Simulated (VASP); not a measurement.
# The band structure of CuI

CuI, cubic, space group F4̄3m (No. 216), with a = 6.032 Å. The bands below were taken from an LDA calculation by VASP (a plane-wave cutoff of 350 eV and 8 × 8 × 8 k-points). Dots are the computed points. Zero is the top of the valence band.

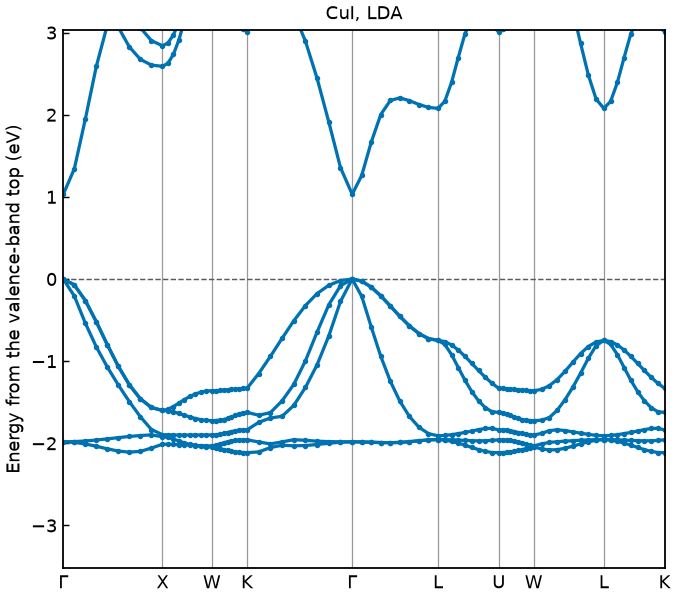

**Where on the path does the valence band peak?** At Γ.

**Where is the bottom of the conduction band?** At Γ.

**Is the gap on this path direct, and how large is it?** Direct, 1.03 eV.

LDA as a rule gives too small a gap, so the measured one is probably larger. Spin–orbit coupling is left out; with I in the crystal it would split and shift some of these bands, gaps included.

Measured cost: 12 s on 4 MPI ranks of Intel Xeon 6975P-C (Granite Rapids), shared host (VASP, SCF and bands, LDA, CuI, 2 atoms, k-mesh 8×8×8, cutoff 350 eV).
